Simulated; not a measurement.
**Single-point calculation of InSb**

System: InSb (2 atoms in the cell).
Method: DFT PBEsol, scalar-relativistic, plane waves, PAW, PAW set soft_1, no spin polarisation.

The structure derives from a Materials Project entry. Figures and captions count atoms from 1; the log counts them from 0 in places.

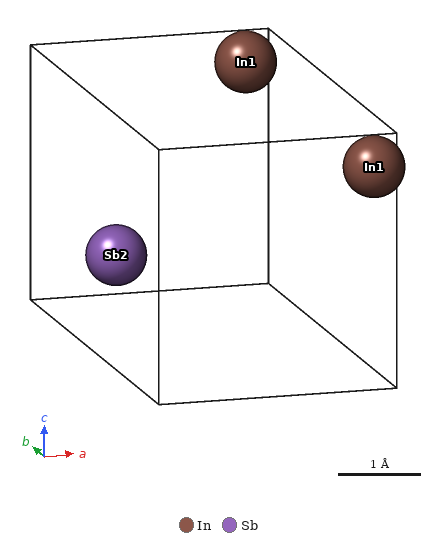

The structure as given in the input (ball-and-stick view of the cell of the calculation, seen slightly off an axis; atoms are numbered from 1 in the order of the input). An atom can appear more than once, as a periodic image.

Input
```yaml
crystal:
  lattice:
    - [3.055069751, 0.0, 0.0]
    - [0.0, 5.6572669747, 0.0]
    - [0.0, 0.0, 3.2352611747]
  atoms:
    - { symbol: In, position: [-0.0959450271, 0.0, 0.8748044108] }
    - { symbol: Sb, position: [0.0904748367, 0.5, 0.3751955892] }
basis:
  ecutwfc: 420
kpoints:
  mp_grid: { grid: [14, 8, 14] }
hamiltonian:
  xc: pbesol
  pseudopotentials: { kind: paw, paw: { folder: soft_1 } }
scf:
  occupations: { method: gaussian, width: 0.15 }
output:
  forces: true
  stress: true
  eigenvalues: true
  write_density: true
  write_potential: true
  elf: true
  volumetric_format: npy
```

Hardware: 2 threads of Arm Neoverse N1, 98 GiB of memory available, shared host.

Run as:
```bash
dft run input.yaml --threads 2 --pin off --max-ram 4096MiB --backend cpu --events-out ev --progress --plain --runs-dir out
```

The program's output
```
Warning: [file] the record states the generating functional pbe (its physics header spells it `PBE`), which answers neither for hamiltonian.xc's functional nor for the pbesol family's — results may be inconsistent (PPs are generated against a specific XC)
Warning: [file] the record states the generating functional pbe (its physics header spells it `PBE`), which answers neither for hamiltonian.xc's functional nor for the pbesol family's — results may be inconsistent (PPs are generated against a specific XC)
Engine: dft, aarch64-unknown-linux-gnu
Pseudopotentials: kind: paw
Pseudopotential: In, paw, valence charge 13, recommended cutoff 420 eV (normal), [file]
Pseudopotential: Sb, paw, valence charge 15, recommended cutoff 420 eV (normal), [file]
Functional definition: PBEsol
  exchange = pbesol_x
  correlation = pbesol_c
Crystal: 2 atoms, lattice volume = 55.916 Å³
Basis set: ecut = 420 eV, 1087 PW (Γ), exchange–correlation on 48×80×48 points (8 copies of the dense FFT grid, shifted against one another)
Bands: 18, of which v1, the nominal top of the filled ones, is band 14 counted from 1 (13 counted from 0)
Symmetry: 2 space group operations
Space group: Pm (ITA 6), of the structure as read, at distance tolerance 3.8e-5 Å
k-points: 500 of 1568 (time reversal used)
Non-local potential: In, projectors of the file, l = 0: 2, l = 1: 2, l = 2: 2, l = 3: 1
Non-local potential: Sb, projectors of the file, l = 0: 2, l = 1: 2, l = 2: 2, l = 3: 1
PAW form: soft (Blöchl's): semilocal exchange-correlation on the pseudo side does not see the compensation charge
PAW frozen core: In, regenerated for the run's functional, and the local potential with it (the file was generated under x = pbe(κ = 0.804, μ = 0.2195149727645171), c = pbe(β = 0.06672455060314922))
PAW frozen core: Sb, regenerated for the run's functional, and the local potential with it (the file was generated under x = pbe(κ = 0.804, μ = 0.2195149727645171), c = pbe(β = 0.06672455060314922))
PAW one-centre angular grid: In, 590 points (default); XC on 64 Gauss nodes
PAW one-centre angular grid: Sb, 590 points (default); XC on 64 Gauss nodes
Initial density: superposition of atomic densities (chi_scale 0.1, normalization cell, long waves kept (reshape's long-wave potential 0.02 eV rms))
Initial wavefunctions: pseudopotential atomic-orbital guess
Functional: x = pbesol(κ = 0.804, μ = 0.12345679012345678), c = pbesol(β = 0.046)
SCF iter   1: F=—  HF=-11933.758543 eV  |F-HF|=—  |Δ(HF+E_count)|=         —  Δρ=2.10e-2  dr2=9.69e-1  ethr=3.10e-3  ⟨swp⟩=5.8  Hψ=45431  notcnv=0
preconditioner: auto → Kerker (q_TF=auto, 2.431 Å⁻¹)  [metal: Δε(μ)=0.006 eV  Ē_g=13.954 eV  σ=0.150 eV  W_gap=0.02  n_scr=16 (ndim 8)  ℏωp=21.1 eV  f_vac=0.000  D(μ)=1.08/eV (n_scr^D=2)]
SCF iter   2: F=—  HF=-11933.610558 eV  |F-HF|=—  |Δ(HF+E_count)|=   1.48e-1  Δρ=1.28e-2  dr2=3.97e-1  ethr=3.10e-3  ⟨swp⟩=1.9  Hψ=13933  notcnv=0  defer=11
SCF iter   3: F=—  HF=-11933.517042 eV  |F-HF|=—  |Δ(HF+E_count)|=   9.35e-2  Δρ=1.83e-3  dr2=6.27e-3  ethr=1.42e-3  ⟨swp⟩=2.2  Hψ=11852  notcnv=0  defer=32
SCF iter   4: F=—  HF=-11933.516783 eV  |F-HF|=—  |Δ(HF+E_count)|=   2.59e-4  Δρ=9.67e-4  dr2=8.47e-4  ethr=2.24e-5  ⟨swp⟩=2.0  Hψ=14152  notcnv=0  defer=43
SCF iter   5: F=—  HF=-11933.516696 eV  |F-HF|=—  |Δ(HF+E_count)|=   8.73e-5  Δρ=3.03e-4  dr2=1.19e-4  ethr=3.03e-6  ⟨swp⟩=2.1  Hψ=12122  notcnv=0  defer=43
SCF iter   6: F=—  HF=-11933.516676 eV  |F-HF|=—  |Δ(HF+E_count)|=   1.98e-5  Δρ=7.99e-5  dr2=5.63e-6  ethr=4.26e-7  ⟨swp⟩=2.5  Hψ=14194  notcnv=0  defer=43
SCF iter   7: F=—  HF=-11933.516678 eV  |F-HF|=—  |Δ(HF+E_count)|=   1.21e-6  Δρ=2.05e-5  dr2=2.60e-7  ethr=2.01e-8  ⟨swp⟩=2.0  Hψ=13607  notcnv=0  defer=52
SCF iter   8: F=-11933.516678 eV  HF=-11933.516678 eV  |F-HF|=3.40e-9  |Δ(HF+E_count)|=   2.14e-9  Δρ=3.98e-6  dr2=1.36e-8  ethr=3.57e-10  ⟨swp⟩=11.2  Hψ=67882  notcnv=0
SCF 1 converged in 8 iterations: F = -11933.516678 eV  dr2 = 1.36e-8
  greatest PAW one-centre occupation: 0.996 electrons in one spin orbital (limit 2), on the Sb atom at site 1 (counted from 0), in its partial waves of l = 2
SCF converged after 8 iterations
Free energy (F): -11933.516678 eV
Harris-Foulkes:  -11933.516678 eV  (|F-HF|=3.40e-9)
Internal energy: -11933.502809 eV  (E = F + TS)
E sigma→0 (E₀):  -11933.509743 eV
Entropy (-TS):   -0.013868 eV (-6.934 meV/atom)
Fermi energy:    10.053077 eV
--- Per-component energies (eV) ---
  E_band       = -188.156887
  E_kinetic    = 379.201266
  E_local      = -2562.075534  (includes V_loc(G=0)·N_el)
  E_nonlocal   = 718.951553
  E_hartree    = 1042.979660
  E_xc         = -240.723653
  E_vxc        = -181.243860  (∫ρ·V_xc dr)
  E_paw        = -8602.196860  (= ΣΔE_a)
  E_vpaw       = -628.950959  (= ΣTr[D̂ρ^β])
  E_aug_tail   = 0.000268  (compensation charges beyond the density's cutoff)
  E_ewald      = -2670.207269
  E_core_change = 0.567759  (= ΣΔE_core)
  E_smearing   = -0.013868  (= −TS)
  E_closure    = 0.000000  (closes the sum)
  Σ components = -11933.516678   (vs F -11933.516678, Δ=0.00e0)
--- Forces (eV/Å), atoms counted from 1 ---
  atom   1  In     0.07120084    -0.00000000     0.00007331
  atom   2  Sb    -0.07120278     0.00000000    -0.00007328
  max |Σ_I F_I| component: 1.94e-6 eV/Å
--- Stress (GPa, compression-positive) ---
       -0.590183       0.000000      -0.001005
        0.000000      -2.367301       0.000000
       -0.001005       0.000000      -2.237487
  P = ⅓ Tr σ = -1.7317 GPa (-17.317 kbar)
--- Band table (eV; the first three rows and the last of 500) ---
  k-point 0: bands = ["-19.0232", "-18.9124", "-18.8680", "-18.8582", "-18.8492", "-4.6663", "-4.4622", "-4.2174", "-4.1353", "-4.0744", "-1.5940", "3.8549", "5.5702", "12.7224", "14.5846", "16.8571", "16.8585", "17.5461"]
  k-point 1: bands = ["-19.0203", "-18.9099", "-18.8697", "-18.8596", "-18.8491", "-4.6572", "-4.4512", "-4.2270", "-4.1346", "-4.0802", "-1.5252", "3.9158", "5.6546", "11.9317", "14.6490", "16.6167", "16.9727", "17.5186"]
  k-point 2: bands = ["-19.0128", "-18.9022", "-18.8744", "-18.8634", "-18.8488", "-4.6347", "-4.4172", "-4.2537", "-4.1327", "-4.0964", "-1.3201", "4.0947", "5.9055", "10.4470", "14.8367", "15.4277", "15.8310", "17.8201"]
  k-point 499: bands = ["-18.9487", "-18.9049", "-18.8953", "-18.8393", "-18.7897", "-4.4760", "-4.3639", "-4.3634", "-4.1669", "-3.8948", "3.8160", "7.0312", "7.2960", "8.8683", "9.2785", "10.1293", "12.4090", "12.7564"]
```

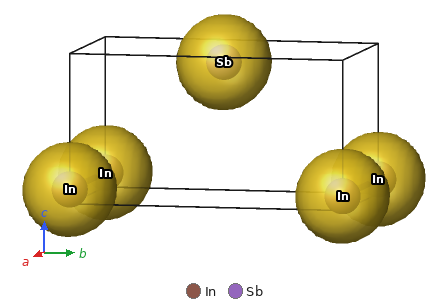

Isosurface of the valence pseudo-density at 0.6 e/Å³ (yellow), seen slightly off an axis. Sticks mark near contacts. The outline is the cell set on symmetry axes. At this value the density breaks into separate islands; it holds about 70 % of the electrons treated as valence (semicore included). It is pinched off along the Sb–Sb (3.06 Å), In–In (3.06 Å), In–Sb (3.31 Å) and In–In (3.24 Å) contacts. On the grid the lowest density along these lines, outside the cores, is 0.26 e/Å³ (Sb–Sb, 3.06 Å), 0.2 e/Å³ (In–In, 3.06 Å), 0.15 e/Å³ (In–Sb, 3.31 Å) and 0.14 e/Å³ (In–In, 3.24 Å). The fields are those of the smooth PAW valence density.

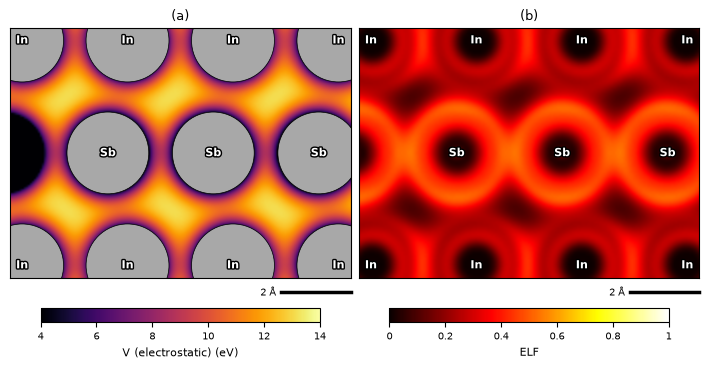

(a) electrostatic potential energy of an electron; (b) electron localisation function on the (11̄0) plane of the conventional cell. Grey discs, where drawn, cover atomic cores. Sb–Sb (3.06 Å): the ELF is about 0.50 at the midpoint (nearly free electrons, as in a simple metal). In–Sb (3.31 Å): the ELF is about 0.35 at the midpoint, as expected for metallic bonding. Outside the cores the potential energy rises away from the atoms and is highest about 2.0 Å from the nearest atoms; outside the discs it spans about 9 eV, and its zero is arbitrary.

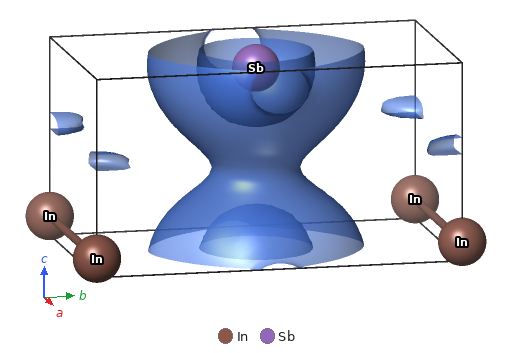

Isosurface of the electron localisation function at 0.4 (blue), seen slightly off an axis. Only the valence region is drawn (cores and ρ < 0.01 e/Å³ removed). Sticks mark near contacts. The outline is the cell set on symmetry axes. Values along the shortest contacts: Sb–Sb (3.06 Å): the ELF is about 0.50 at the midpoint (nearly free electrons, as in a simple metal). In–In (3.06 Å): the ELF is about 0.45 at the midpoint (nearly free electrons, as in a simple metal).

Summary

```csv
quantity,value
outcome,converged
space group (tolerance 0.01 Å),Pmm2 (25)
electrons treated,28
free energy,−11933.5167 eV
Fermi energy,10.053 eV
gap on the k-point mesh,none (metallic)
pressure,−1.73 GPa
largest force (length of the vector),0.071 eV/Å
wall time,57 s (CPU time 1.9 min)
peak memory,0.71 GiB
```

Notes

The program warns: the PAW datasets were made with another functional.
